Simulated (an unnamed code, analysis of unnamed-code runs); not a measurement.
## V_O (F centre) in Li2O (Fm-3m): charge-transition levels and formation energies

Charge states of V_O (F centre) in Li2O (Fm-3m), set against the band edges. Model: a cell of 96 host atoms with 1 O taken out.

Calculated with the unnamed code; place-levels on r2SCAN runs: charge-transition levels and formation energies with image-charge correction and potential alignment at the atomic sites.

## (1) The structure

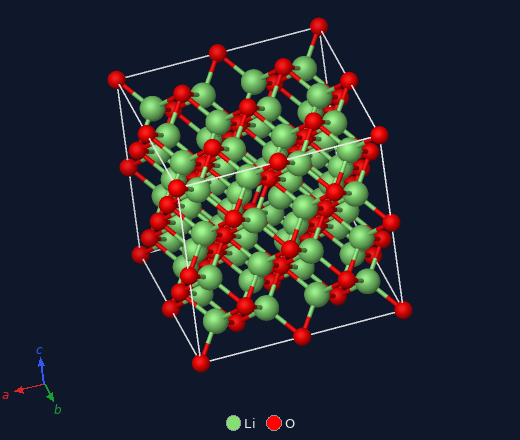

Start, viewed from a free direction; lithium green, oxygen red. Some periodic images of atoms are drawn too.

The cell holds 95 atoms: 64 Li and 31 O. Cell: a = 9.146 Å, b = 9.146 Å, c = 9.146 Å, α = 90.0°, β = 90.0°, γ = 90.0°. It derives from Li2O (space group Fm-3m). Nearest the centre at fractional (0.500, 0.500, 0.500): Li4 at 1.98 Å, Li20 at 1.98 Å, Li31 at 1.98 Å, Li39 at 1.98 Å, Li54 at 1.98 Å, Li62 at 1.98 Å, Li89 at 1.98 Å, Li73 at 1.98 Å.

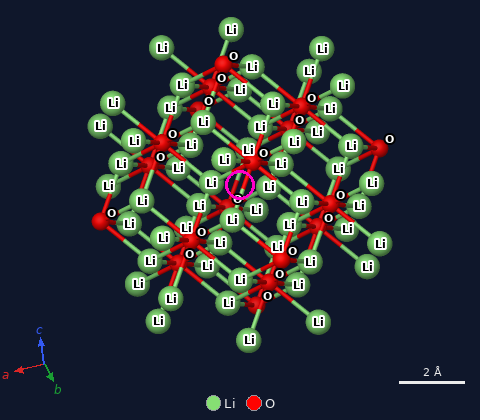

The atoms within 5 Å of the centre. A ring marks the centre wherever it is empty.

The host's dielectric constants go in as inputs: 2.93 for the electrons alone, 6.74 with the ions, computed on the host (DFPT, PBEsol, on the LDA cell), and a cell off the functional's own equilibrium shifts the ionic part.

The cell's shortest repeat is 9.1 Å.

## (2) Charge states

Levels follow from differences of total energies between charge states, each relaxed by itself.

Each atom starts 0.05 Å or so off its site in a random direction: a symmetric start keeps its symmetry, and would miss off-centre moves and Jahn–Teller distortions. Forces are taken at the zone centre alone. The cell holds 1 electron fewer than the neutral one, with a uniform background that keeps it neutral on the whole. The electron count is odd, so at least one spin is unpaired; this run locks the moment at 1 μB.

One of the inputs; charge, spin and start change from state to state.

File qp1_M1.relax_smeared/input.yaml:

```yaml
crystal:
  lattice:
    - [4.57281668, 0.0, 0.0]
    - [0.0, 4.57281668, 0.0]
    - [0.0, 0.0, 4.57281668]
  atoms:
    - { symbol: Li, position: [0.25, 0.25, 0.75] }
    - { symbol: Li, position: [0.25, 0.75, 0.25] }
    - { symbol: Li, position: [0.75, 0.25, 0.25] }
    - { symbol: Li, position: [0.75, 0.75, 0.75] }
    - { symbol: Li, position: [0.25, 0.25, 0.25] }
    - { symbol: Li, position: [0.25, 0.75, 0.75] }
    - { symbol: Li, position: [0.75, 0.25, 0.75] }
    - { symbol: Li, position: [0.75, 0.75, 0.25] }
    - { symbol: O, position: [0.0, 0.0, 0.0] }
    - { symbol: O, position: [0.0, 0.5, 0.5] }
    - { symbol: O, position: [0.5, 0.0, 0.5] }
    - { symbol: O, position: [0.5, 0.5, 0.0] }
  supercell: [2, 2, 2]
  defects: [{ vacancy: 92 }]
total_charge: 1
basis:
  ecutwfc: 500
  xc_grid: 2
hamiltonian:
  xc: r2scan
kpoints:
  mp_grid: { grid: [1, 1, 1] }
magnetization:
  spin_polarized: true
  initial_magnetization: 1
  spin_locking: { lock_magnetization: hard }
scf:
  occupations: { method: fermi_dirac, width: 0.01 }
  max_iter: 100
output:
  forces: true
  charged_corrections: { epsilon: 2.93, static_epsilon: 6.74 }
relax:
  f_tol: 0.01
  max_steps: 80
  random_displacement: { amplitude: 0.05, seed: 7 }
checkpoint:
  write: "../qp1_M1.relax_smeared.run"
  compress: false
  write_wavefunctions: true
  write_every: 100000
```

Launch:

```sh
$ dft run input.yaml --threads 4 --pin off --max-ram 7536MiB --backend cpu --events-out ev --progress --plain --runs-dir out
```

The run of this state that the levels use, under r2SCAN:

File qp1_M1.point/input.yaml:

```yaml
crystal:
  checkpoint: "../qp1_M1.relax_smeared.run"
  host: checkpoint
total_charge: 1
basis:
  ecutwfc: 500
  xc_grid: 2
hamiltonian:
  xc: r2scan
kpoints:
  mp_grid: { grid: [1, 1, 1] }
magnetization:
  spin_polarized: true
  initial_magnetization: 1
  spin_locking: { lock_magnetization: hard }
scf:
  occupations: { method: fermi_dirac, width: 0.01 }
  max_iter: 100
output:
  forces: true
  eigenvalues: true
  charged_corrections:
    epsilon: 2.93
    static_epsilon: 6.74
    defect_position: [0.5, 0.5, 0.5]
  eigenstates: { localisation: true }
  populations: true
  efg: {}
  band_densities: [{ bands: [v1, v1] }, { bands: [c1, c1] }]
  write_density: true
  write_potential: true
  volumetric_format: npy
  elf: true
checkpoint:
  read: "../qp1_M1.relax_smeared.run"
  write: "../qp1_M1.point.run"
  compress: false
  write_wavefunctions: false
  write_every: 100000
```

Relaxations under r2SCAN at the zone centre alone; times on 4 threads of Intel Xeon Platinum 8375C at 2.90GHz (Ice Lake), shared host:

```csv
charge,moment (μB),occupations,outcome,steps,largest displacement against the far atoms (Å),time
+1,1,fermi-dirac,converged,4,0.17,79 s
0,0,fermi-dirac,converged,5,0.08,39 s
```

Single points under r2SCAN at the zone centre alone; times on 4 threads of Intel Xeon Platinum 8375C at 2.90GHz (Ice Lake), shared host:

```csv
charge,moment (μB),occupations,outcome,time
+1,1,fermi-dirac,converged,32 s
0,0,fermi-dirac,converged,6.3 s
```

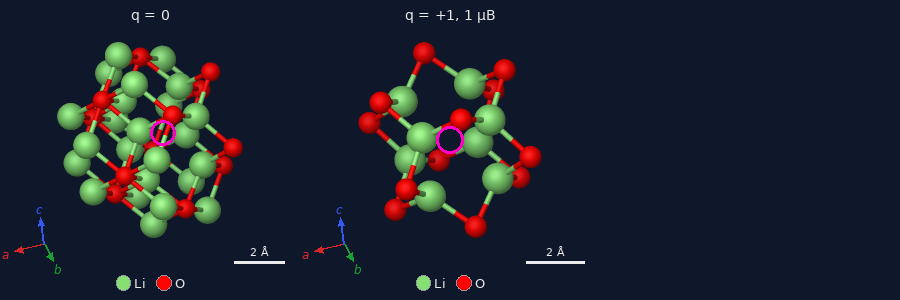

The structures near the centre after relaxation with r2SCAN, by charge. A ring marks the centre wherever it is empty.

Distances (Å) from the ideal centre to the nearest atoms after relaxation with r2SCAN:

| charge | moment (μB) | 1. | 2. | 3. | 4. | 5. | 6. |
| --- | --- | --- | --- | --- | --- | --- | --- |
| 0 | 0 | Li 2.06 | Li 2.06 | Li 2.06 | Li 2.06 | Li 2.07 | Li 2.07 |
| +1 | 1 | Li 2.15 | Li 2.15 | Li 2.15 | Li 2.15 | Li 2.15 | Li 2.15 |

## (3) place-levels, r2SCAN

A charged cell interacts with its images and the background, and its potential has another zero than the host's. place-levels removes the first by a point-charge model, screened by the static dielectric constant since the ions have relaxed around the charge, and the second by comparing potentials at atoms far from the defect.

The host is a run of the defect-free crystal in the same cutoffs, grids and k-points, so that basis and sampling errors cancel in part in the differences. Its band edges come from a run of the primitive cell that searches the zone for them. The host is run in a cell of 12 atoms on a matching mesh. Chemical potentials are energies per atom of O (O2 molecule), run with the same functional and cutoff.

File levels.point.yaml:

```yaml
host:
  run: host.point.run
  levels_from: { run: edges.point.run }
states: [qp1_M1.point.run, q0.point.run]
geometry_from:
  qp1_M1.point.run: qp1_M1.relax_smeared.run
  q0.point.run: q0.relax_smeared.run
chemical_potentials:
  O:
    energy: -565.983079
    dataset: "<sha256 of the dataset>"
epsilon: 2.93
static_epsilon: 6.74
vertical:
  - { from: qp1_M1.point.run, to: qp1_M1.point_neutral.run }
```

Launch:

```sh
$ dft place-levels levels.point.yaml -- --threads 4 --pin off --max-ram 7536MiB
```

Numbers of over 12 decimals in the logs are rounded to 6 here.

The program printed:

```text
[... repeated set-up lines and file paths are left out, and long positions are rounded to six places ...]
(+1/0) 2.861 eV above the valence edge, 2.906 eV under the conduction edge
formation energy of charge +1: +4.273 eV with the Fermi level at the valence edge
formation energy of charge 0: +7.134 eV with the Fermi level at the valence edge
vertical +1 to 0: no energy, since no alignment is typed
  the change from vertical[0].from (qp1_M1.point.run) to vertical[0].to (qp1_M1.point_neutral.run): by its potential at epsilon 2.93 it stands at 0.500 0.500 0.500, with an rms radius of about 1.6 Å (0.9 0.9 0.9 Å across the planes of the cell's vectors); [...]
  edges by r2scan of host.levels_from (edges.point.run), its mesh sampled to repeats of 32.33 Å (the valence edge -0.006 eV and the conduction edge -0.001 eV from those of the host's own run), gap 5.767 eV; the host is sampled to repeats of 9.15 Å
  the defect's cells are sampled to repeats of 9.15 Å, like sampling
  charge +1: -30862.5988 eV with its correction of +0.225 eV, at epsilon 6.74, aligned at sites: -0.1067 eV, mean over 51 atomic sites at or beyond 4.57 Å from the defect at [0.5000, 0.5000, 0.5000], with +0.000000 for the charge's moments and without [...]
  charge 0: +0.000 eV for its dipole among its images, +0.000 omitted
  of states[0] (qp1_M1.point.run): its only k-point is the zone centre, where a defect's energies can be off by tenths of an eV or more: see "From the zone centre to a mesh" in the quickstart; stability_check_not_made
  of states[1] (q0.point.run): its only k-point is the zone centre, where a defect's energies can be off by tenths of an eV or more: see "From the zone centre to a mesh" in the quickstart
  of vertical[0].from (qp1_M1.point.run): its only k-point is the zone centre, where a defect's energies can be off by tenths of an eV or more: see "From the zone centre to a mesh" in the quickstart; stability_check_not_made
  of vertical[0].to (qp1_M1.point_neutral.run): its only k-point is the zone centre, where a defect's energies can be off by tenths of an eV or more: see "From the zone centre to a mesh" in the quickstart
```

Elapsed: 0.29 s, on 4 threads of Intel Xeon Platinum 8375C at 2.90GHz (Ice Lake), shared host.

Levels between the charges placed, in eV above the valence top:

|  | gap (eV) | (+1/0) |
| --- | --- | --- |
| r2SCAN | 5.77 | 2.86 |

Corrections by state:

```csv
charge,moment (μB),image terms and alignment (eV),band filling (eV),ε used,"over the lowest of its charge, as the program ranks them, band filling apart (eV)"
+1,1.0,0.225,-,6.74,0.000
0,0.0,0.000,-,-,0.000
```

The charged structures listed were also run neutral, and place-levels reads from each pair, by the potential or the spins, how wide the charge is by which they differ; that can be the carrier of either run.

```csv
charge,rms radius (Å),spread where it is widest against the cell (Å),wide from (Å),reading
+1,1.6,0.94,1.58,narrow
```

The neutral runs of these pairs need not share the spin of the lowest neutral state, and very wide values only mean spread over the cell.

From the program's caveats on the states, each cut to its opening words:

- charge +1 (1 μB), 0: its only k-point is the zone centre, where a defect's energies can be off by tenths of an eV or more
- charge +1 (1 μB): flagged: stability check not made

Chemical potentials of the elements' reference phases, run alike. Formation energy by charge state (elemental references; gap 5.77 eV):

```
charge  at valence top (eV)  at conduction bottom (eV)  correction included (eV)
    +1                 4.27                      10.04                      0.22
     0                 7.13                       7.13                      0.00
```

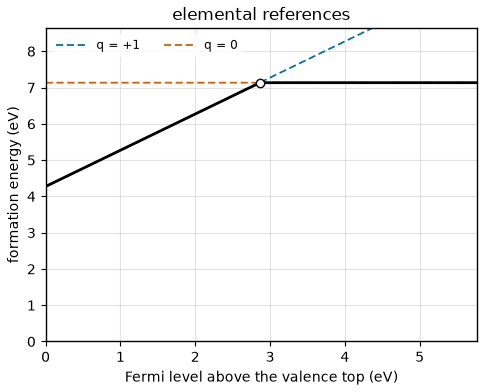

Formation energy against Fermi level; the thick line follows the lowest charge state and circles mark the transition levels.

## (4) Summary of results

```yaml
gap_of_the_host: 5.77 eV (r2SCAN)
level_plus_1_over_0: 2.86 eV above the valence top
lowest_of_the_charges_placed_just_above_the_valence_top_0p02_ev: +1
lowest_of_the_charges_placed_just_below_the_conduction_bottom_0p02_ev: 0
lowest_formation_energy_at_mid_gap_of_the_charges_run_elemental_references: 7.13 eV
```

In words: Of the charges placed (0 and +1), the lowest changes at 2.86 eV (+1/0) above the valence top, in a gap of 5.77 eV. Charges above +1 and below 0 were not placed, so these runs say nothing of levels that involve them. States placed: +1 at 1 μB; 0 at 0 μB. Other spin states or structures, where not listed, weren't placed. Limits: sampling at the zone centre alone can move energies of charged and open-shell states by tenths of an eV or more in cells of this size; r2SCAN makes the gap too small and tends to spread out bound carriers; where a gas molecule sets a chemical potential or the host's formation energy, its binding is uncorrected.

[Logs are printed without paths, hosts, clocks, repeated set-up lines and the standing remarks that a program may print on its own settings, such as how far it seeks lower states.]

[Hosts, paths, dates, database ids (printed as entryN), source tags and the programs' standing remarks are cut or masked in the printed files.]

[Where a table of states has a column of steps, it counts the stored structures, which are thinned; the runs took as many ionic steps or more.]

[A defect's name tells the site on which it was built; relaxed atoms can leave that site.]

[For some hosts the program warned that the k-mesh of the response run may be too coarse for force constants and the static dielectric constant; such warnings are not shown here.]
